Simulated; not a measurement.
# AlBH2 (singlet): from Hartree-Fock to the top rungs at distance B1–Al2 = 4.100 Å, 6-31G, part 2 of 2

Gaussian basis; 6-31G, core rule «outside noble gas», up to 6 orbitals frozen.

## (11) CASSCF and MRCISD+Q, 2 electrons in 2 orbitals

The input, in.yaml:

```yaml
crystal:
  periodic: [false, false, false]
  atoms:
    - {symbol: B, position_ang: [0.000000, 0.000000, 2.745159]}
    - {symbol: Al, position_ang: [0.000000, 0.000000, -1.354841]}
    - {symbol: H, position_ang: [0.000000, 1.004980, 3.411795]}
    - {symbol: H, position_ang: [0.000000, -1.004980, 3.411795]}
basis:
  gaussian: {orbitals: 6-31G}
correlation: {method: fic_mrcisd_q, electrons: outside_noble_gas, active_space: {window: {electrons: 2, orbitals: 2}}}
```

Launch:

```console
$ dft run in.yaml --threads 1 --pin off --events-out ev --progress --plain --max-ram 3968MiB --backend cpu
```

Output, cut to the lines that bear on the results:

```text
Functional definition: HF
  name "HF"
  cite "Fock, Z. Phys. 61, 126 (1930) doi:10.1007/BF01340294"
  parent pbe
[...]
328 factors; integrals over basis functions are off by at most 2.7e-4 eV
[...]
mean field -7280.19846249 eV, -267.5423588006 hartree, gradient 3.1e-6 eV, S^2 0.000000; 3 other end points of the search recorded, 0 dependent functions left out; unrestricted orbitals would lower it
reference -7280.19846249 eV, -267.5423588006 hartree; 10, 10 occupied and 16, 16 virtual orbitals, 328 factors
state -7281.73818667 eV, -267.5989426206 hartree
contracted CI cycle   1: correlation 0.00000000 eV, 0.0000000000 hartree, residual 9.34e0 eV
contracted CI cycle   2: correlation -2.13964411 eV, -0.0786304706 hartree, residual 1.49e0 eV
contracted CI cycle   3: correlation -2.20534886 eV, -0.0810450758 hartree, residual 4.17e-1 eV
contracted CI cycle   4: correlation -2.20983994 eV, -0.0812101199 hartree, residual 1.21e-1 eV
[...]
contracted CI cycle  10: correlation -3.06114929 eV, -0.1124951616 hartree, residual 2.04e-3 eV
contracted CI cycle  11: correlation -3.06114950 eV, -0.1124951690 hartree, residual 1.15e-3 eV
contracted CI cycle  12: correlation -3.06114955 eV, -0.1124951709 hartree, residual 5.37e-4 eV
contracted CI cycle  13: correlation -3.06114956 eV, -0.1124951712 hartree, residual 1.85e-4 eV
contracted CI cycle  14: correlation -3.06114956 eV, -0.1124951713 hartree, residual 5.64e-5 eV
state -7280.55561247 eV, -267.5554838203 hartree; corrected -7284.24183654 eV, -267.6909500563 hartree
state -7280.55561247 eV, -267.5554838203 hartree; corrected -7284.24183654 eV, -267.6909500563 hartree
the orbitals are reached from a further start. From the first start the search ends at -7281.73818386 eV, -267.5989425174 hartree
WARN: the results are in doubt because another end's mean lies 1.183 eV lower, and its corrected mean 0.121 eV higher
Total energy: -7284.24183654 eV, -267.6909500563 hartree
In doubt: another end's mean lies 1.183 eV lower, and its corrected mean 0.121 eV higher
```

Wall time 0.88 s (1 thread of AMD EPYC 7R13, shared host).

From the report: 2 determinants; active occupations 1.95, 0.05. Mind the lines of doubt at the end of the log.

## (12) CASSCF and NEVPT2, 2 electrons in 2 orbitals

in.yaml, as its differences from that of step 11:

```diff
@@ -9,2 +9,2 @@
   gaussian: {orbitals: 6-31G}
-correlation: {method: fic_mrcisd_q, electrons: outside_noble_gas, active_space: {window: {electrons: 2, orbitals: 2}}}
+correlation: {method: sc_nevpt2, electrons: outside_noble_gas, active_space: {window: {electrons: 2, orbitals: 2}}}
```

Same command.

Output, cut to the lines that bear on the results:

```text
Functional definition: HF
  name "HF"
  cite "Fock, Z. Phys. 61, 126 (1930) doi:10.1007/BF01340294"
  parent pbe
[...]
328 factors; integrals over basis functions are off by at most 2.7e-4 eV
[...]
mean field -7280.19846249 eV, -267.5423588006 hartree, gradient 3.1e-6 eV, S^2 0.000000; 3 other end points of the search recorded, 0 dependent functions left out; unrestricted orbitals would lower it
reference -7280.19846249 eV, -267.5423588006 hartree; 10, 10 occupied and 16, 16 virtual orbitals, 328 factors
state -7281.73818667 eV, -267.5989426206 hartree
state -7281.73818667 eV, -267.5989426206 hartree; corrected -7283.32879699 eV, -267.6573964717 hartree
state -7280.55561247 eV, -267.5554838203 hartree
state -7280.55561247 eV, -267.5554838203 hartree; corrected -7282.79141063 eV, -267.6376478875 hartree
state -7281.73818667 eV, -267.5989426206 hartree; corrected -7283.32879699 eV, -267.6573964717 hartree
Total energy: -7283.32879699 eV, -267.6573964717 hartree
```

Wall time 0.49 s (1 thread of AMD EPYC 7R13, shared host).

From the report: 4 determinants; active occupations 1.55, 0.45.

## (13) CASSCF and MRCISD+Q, 8 electrons in 10 orbitals

in.yaml, as its differences from that of step 12:

```diff
@@ -9,2 +9,2 @@
   gaussian: {orbitals: 6-31G}
-correlation: {method: sc_nevpt2, electrons: outside_noble_gas, active_space: {window: {electrons: 2, orbitals: 2}}}
+correlation: {method: fic_mrcisd_q, electrons: outside_noble_gas, active_space: {window: {electrons: 8, orbitals: 10}, shells: [{species: Al, l: s, shell: 3}, {species: Al, l: p, shell: 3}, {species: B, l: s, shell: 2}, {species: B, l: p, shell: 2}, {species: H, l: s, shell: 1}]}}
```

Launch:

```console
$ dft run in.yaml --threads 2 --pin off --events-out ev --progress --plain --max-ram 23808MiB --backend cuda --devices 0, --max-vram 18GiB
```

Output, cut to the lines that bear on the results:

```text
Functional definition: HF
  name "HF"
  cite "Fock, Z. Phys. 61, 126 (1930) doi:10.1007/BF01340294"
  parent pbe
[...]
542 factors; integrals over basis functions are off by at most 1.5e-7 eV
[...]
mean field -7280.19844298 eV, -267.5423580838 hartree, gradient 3.0e-6 eV, S^2 0.000000; 3 other end points of the search recorded, 0 dependent functions left out; unrestricted orbitals would lower it
reference -7280.19844298 eV, -267.5423580838 hartree; 10, 10 occupied and 16, 16 virtual orbitals, 542 factors
state -7283.42497522 eV, -267.6609309567 hartree
contracted CI cycle   1: correlation 0.00000000 eV, 0.0000000000 hartree, residual 5.28e0 eV
contracted CI cycle   2: correlation -0.62033360 eV, -0.0227968394 hartree, residual 1.39e0 eV
contracted CI cycle   3: correlation -0.66053764 eV, -0.0242743107 hartree, residual 2.91e-1 eV
contracted CI cycle   4: correlation -0.66249379 eV, -0.0243461977 hartree, residual 8.05e-2 eV
contracted CI cycle   5: correlation -0.66262084 eV, -0.0243508668 hartree, residual 1.98e-2 eV
contracted CI cycle   6: correlation -0.66262934 eV, -0.0243511791 hartree, residual 5.26e-3 eV
contracted CI cycle   7: correlation -0.66262989 eV, -0.0243511992 hartree, residual 1.34e-3 eV
state -7283.42497522 eV, -267.6609309567 hartree; corrected -7284.10003385 eV, -267.6857389036 hartree
Total energy: -7284.10003385 eV, -267.6857389036 hartree
Checks for a lower state left out: starts, orbital_swaps
```

Wall time 6.5 s (1 × H100 (card shared with other runs) with 2 threads of AMD EPYC 7R13, shared host); peak host memory 0.87 GiB.

From the report: 11,148 determinants; active occupations 1.98, 1.98, 1.91, 1.57, 0.42, 0.04, 0.04, 0.02, 0.02, 0.01.

## (14) CASSCF and NEVPT4(SD), 8 electrons in 10 orbitals

The input, in.yaml:

```yaml
crystal:
  periodic: [false, false, false]
  atoms:
    - {symbol: B, position_ang: [0.000000, 0.000000, 2.745159]}
    - {symbol: Al, position_ang: [0.000000, 0.000000, -1.354841]}
    - {symbol: H, position_ang: [0.000000, 1.004980, 3.411795]}
    - {symbol: H, position_ang: [0.000000, -1.004980, 3.411795]}
basis:
  gaussian: {orbitals: 6-31G}
correlation: {method: fic_nevpt4_sd, electrons: outside_noble_gas, active_space: {window: {electrons: 8, orbitals: 10}, shells: [{species: Al, l: s, shell: 3}, {species: Al, l: p, shell: 3}, {species: B, l: s, shell: 2}, {species: B, l: p, shell: 2}, {species: H, l: s, shell: 1}]}}
```

Same command.

Output:

```text
Functional definition: HF
  name "HF"
  cite "Fock, Z. Phys. 61, 126 (1930) doi:10.1007/BF01340294"
  parent pbe
  exchange = exact_x
  correlation = 0
542 factors; integrals over basis functions are off by at most 1.5e-7 eV
mean field evaluation 1: about -7278.2185 eV, gradient 1.3e1 eV
mean field evaluation 2: about -7278.2158 eV, gradient 1.3e1 eV
mean field evaluation 4: about -7280.1463 eV, gradient 2.3e0 eV
mean field evaluation 8: about -7280.1984 eV, gradient 7.7e-2 eV
mean field evaluation 16: about -7277.1555 eV, gradient 1.9e1 eV
mean field evaluation 32: about -7277.0149 eV, gradient 2.3e0 eV
mean field -7280.19844298 eV, -267.5423580838 hartree, gradient 3.0e-6 eV, S^2 0.000000; 3 other end points of the search recorded, 0 dependent functions left out; unrestricted orbitals would lower it
reference -7280.19844298 eV, -267.5423580838 hartree; 10, 10 occupied and 16, 16 virtual orbitals, 542 factors
state -7283.42497522 eV, -267.6609309567 hartree
state -7283.42497522 eV, -267.6609309567 hartree; corrected -7284.06215140 eV, -267.6843467495 hartree
Total energy: -7284.06215140 eV, -267.6843467495 hartree
Checks for a lower state left out: starts, orbital_swaps
```

It took 6.5 s on 1 × H100 (card shared with other runs) with 2 threads of AMD EPYC 7R13, shared host; peak host memory 0.86 GiB.

From the report: 11,148 determinants; active occupations 1.98, 1.98, 1.91, 1.57, 0.42, 0.04, 0.04, 0.02, 0.02, 0.01.

## (15) CASSCF and NEVPT2, 8 electrons in 10 orbitals

The input, in.yaml:

```yaml
crystal:
  periodic: [false, false, false]
  atoms:
    - {symbol: B, position_ang: [0.000000, 0.000000, 2.745159]}
    - {symbol: Al, position_ang: [0.000000, 0.000000, -1.354841]}
    - {symbol: H, position_ang: [0.000000, 1.004980, 3.411795]}
    - {symbol: H, position_ang: [0.000000, -1.004980, 3.411795]}
basis:
  gaussian: {orbitals: 6-31G}
correlation: {method: sc_nevpt2, electrons: outside_noble_gas, active_space: {window: {electrons: 8, orbitals: 10}, shells: [{species: Al, l: s, shell: 3}, {species: Al, l: p, shell: 3}, {species: B, l: s, shell: 2}, {species: B, l: p, shell: 2}, {species: H, l: s, shell: 1}]}}
```

Launched as before.

Output:

```text
Functional definition: HF
  name "HF"
  cite "Fock, Z. Phys. 61, 126 (1930) doi:10.1007/BF01340294"
  parent pbe
  exchange = exact_x
  correlation = 0
542 factors; integrals over basis functions are off by at most 1.5e-7 eV
mean field evaluation 1: about -7278.2185 eV, gradient 1.3e1 eV
mean field evaluation 2: about -7278.2158 eV, gradient 1.3e1 eV
mean field evaluation 4: about -7280.1463 eV, gradient 2.3e0 eV
mean field evaluation 8: about -7280.1984 eV, gradient 7.7e-2 eV
mean field evaluation 16: about -7277.1555 eV, gradient 1.9e1 eV
mean field evaluation 32: about -7277.0149 eV, gradient 2.3e0 eV
mean field -7280.19844298 eV, -267.5423580838 hartree, gradient 3.0e-6 eV, S^2 0.000000; 3 other end points of the search recorded, 0 dependent functions left out; unrestricted orbitals would lower it
reference -7280.19844298 eV, -267.5423580838 hartree; 10, 10 occupied and 16, 16 virtual orbitals, 542 factors
state -7283.42497522 eV, -267.6609309567 hartree
state -7283.42497522 eV, -267.6609309567 hartree; corrected -7283.87606623 eV, -267.6775082454 hartree
Total energy: -7283.87606623 eV, -267.6775082454 hartree
Checks for a lower state left out: starts, orbital_swaps
```

Run time: 4.7 s. Hardware: 1 × H100 (card shared with other runs) with 2 threads of AMD EPYC 7R13, shared host; peak host memory 0.78 GiB.

From the report: 11,148 determinants; active occupations 1.98, 1.98, 1.91, 1.57, 0.42, 0.04, 0.04, 0.02, 0.02, 0.01.

## (16) Full CI

The input, in.yaml:

```yaml
crystal:
  periodic: [false, false, false]
  atoms:
    - {symbol: B, position_ang: [0.000000, 0.000000, 2.745159]}
    - {symbol: Al, position_ang: [0.000000, 0.000000, -1.354841]}
    - {symbol: H, position_ang: [0.000000, 1.004980, 3.411795]}
    - {symbol: H, position_ang: [0.000000, -1.004980, 3.411795]}
basis:
  gaussian: {orbitals: 6-31G}
correlation: {method: fci, electrons: outside_noble_gas}
```

The command is unchanged.

Output, cut to the lines that bear on the results:

```text
Functional definition: HF
  name "HF"
  cite "Fock, Z. Phys. 61, 126 (1930) doi:10.1007/BF01340294"
  parent pbe
[...]
542 factors; integrals over basis functions are off by at most 1.5e-7 eV
[...]
mean field -7280.19844298 eV, -267.5423580838 hartree, gradient 3.0e-6 eV, S^2 0.000000; 3 other end points of the search recorded, 0 dependent functions left out; unrestricted orbitals would lower it
unrestricted determinant -7281.52683236 eV, -267.5911754930 hartree, S^2 0.9111
6 core orbitals not correlated: weight in the atoms' cores, before any rotation towards them, 1.000 or more for the frozen orbitals, at most 0.000 for the correlated occupied ones
reference -7280.19844298 eV, -267.5423580838 hartree; 4, 4 occupied and 16, 16 virtual orbitals, 542 factors
state -7284.10893479 eV, -267.6860660071 hartree
Total energy: -7284.10893479 eV, -267.6860660071 hartree
```

Wall time 20 s (1 × H100 (card shared with other runs) with 2 threads of AMD EPYC 7R13, shared host); peak host memory 0.78 GiB.

From the report: 5,884,777 determinants, symmetry A1.

## (17) Natural occupations

Natural occupations of the FCI state about the gap (report; correlated orbitals 1 to 10): 1.970, 1.966, 1.904, 1.595, 0.394, 0.042, 0.042, 0.022, 0.019, 0.015. The count of effectively unpaired electrons, Σ n²(2 − n)², is 0.88; a single determinant of this spin has 0.

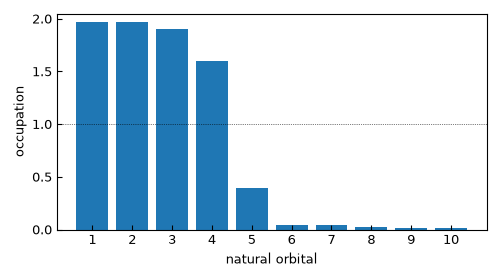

Natural occupations of the FCI state.

## (18) All levels against the top one

The yardstick is full CI for this spin, exact in this basis with these frozen cores. Rows without a time come out of other runs: HF, MP2 and CCSD of CCSD(T), CCSDT of CCSDT(Q), CASSCF and MRCISD of the multireference runs.

Differences are taken before rounding.

```
            method  energy from the lowest RHF (meV)  from FCI (meV)         time
               RHF                               0.0         +3910.5             
               UHF                           -1328.4         +2582.1             
              RMP2                           -2541.8         +1368.7             
              UMP2                           -2894.7         +1015.8             
              CISD                           -3331.5          +579.0       0.49 s
             RCCSD                           -3749.2          +161.3             
             UCCSD                           -3758.9          +151.6             
          RCCSD(T)                           -3882.8           +27.6       0.46 s
          UCCSD(T)                           -3828.4           +82.1        2.2 s
           BCCD(T)                           -3876.7           +33.7       0.45 s
            RCCSDT                           -3900.9            +9.6             
            UCCSDT                           -3902.0            +8.4             
         RCCSDT(Q)                           -3909.9            +0.6       0.91 s
         UCCSDT(Q)                           -3911.6            -1.1        5.5 s
           RCCSDTQ                           -3910.1            +0.3         11 s
           UCCSDTQ                           -3910.0            +0.5   60 s (GPU)
       CASSCF pair                           -1539.7         +2370.7             
       NEVPT2 pair                           -3130.3          +780.1       0.49 s
    CASSCF valence                           -3226.5          +684.0             
    NEVPT2 valence                           -3677.6          +232.9  4.7 s (GPU)
NEVPT4(SD) valence                           -3863.7           +46.8  6.5 s (GPU)
    MRCISD valence                           -3889.1           +21.3             
  MRCISD+Q valence                           -3901.6            +8.9  6.5 s (GPU)
               FCI                           -3910.5               0   20 s (GPU)
```

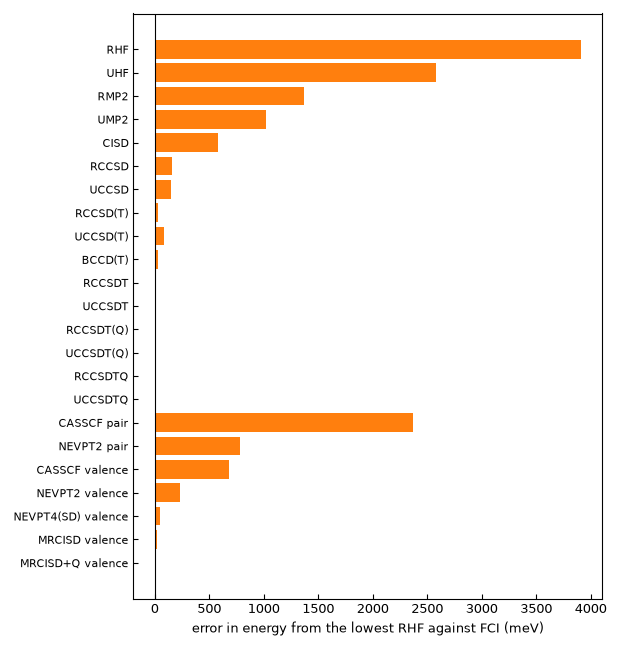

How far each level lands from FCI.

Some runs used a GPU and others CPU threads alone; cost is compared among the CPU runs only.

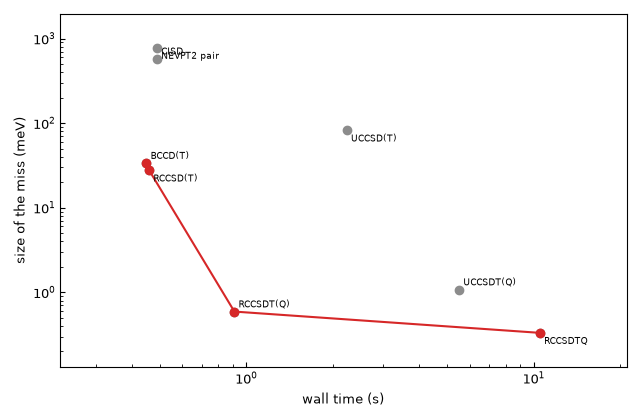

Miss against cost. Red marks the levels that no quicker level drawn beats. Times are from a shared host.

Not comparable, so not listed: CASSCF and MRCISD+Q, 2 electrons in 2 orbitals (they don't share determinant, frozen orbitals or solution with the rows shown, or repeat one).

The program flags RCCSD(T), BCCD(T), RCCSDT(Q), UCCSDT(Q), RCCSDTQ, UCCSDTQ as in doubt (see the logs), so those rows may rest on another solution; read them beside their warnings.

## (19) What came out

This closing draws on all 2 parts.

| quantity | value |
| --- | --- |
| FCI below the RHF energy | -3.9105 eV |
| RMP2 from FCI | +1368.7 meV |
| UMP2 from FCI | +1015.8 meV |
| RCCSD from FCI | +161.3 meV |
| RCCSD(T) from FCI | +27.6 meV |
| UCCSD(T) from FCI | +82.1 meV |
| RCCSDT(Q) from FCI | +0.6 meV |
| UCCSDT(Q) from FCI | -1.1 meV |
| NEVPT2 pair from FCI | +780.1 meV |
| NEVPT2 valence from FCI | +232.9 meV |
| NEVPT4(SD) valence from FCI | +46.8 meV |
| levels within 1 kcal/mol (43 meV) | RCCSD(T), BCCD(T), RCCSDT, UCCSDT, RCCSDT(Q), UCCSDT(Q), RCCSDTQ, UCCSDTQ, MRCISD valence, MRCISD+Q valence |
| T1 diagnostic | 0.040 |
| effectively unpaired electrons | 0.88 |

**Reading.** RCCSD(T) lands +27.6 meV from the yardstick (0.7 % of the correlation energy). CCSD(T) misses by +27.6 meV on the restricted determinant and by +82.1 meV on the unrestricted one; the two need not hold the same state or core. With 0.9 effectively unpaired electrons against 0 the state is strongly multireference. Coupled cluster on one determinant still stays close here. Of the multireference levels listed MRCISD+Q valence comes nearest in total energy (+8.9 meV), which doesn't show that its space is the better one. These misses are within one basis, not against nature.

For cost: RCCSDTQ gets within 0.3 meV in 11 s; the quickest level in the cost chart, BCCD(T), takes 0.45 s and misses by 33.7 meV.
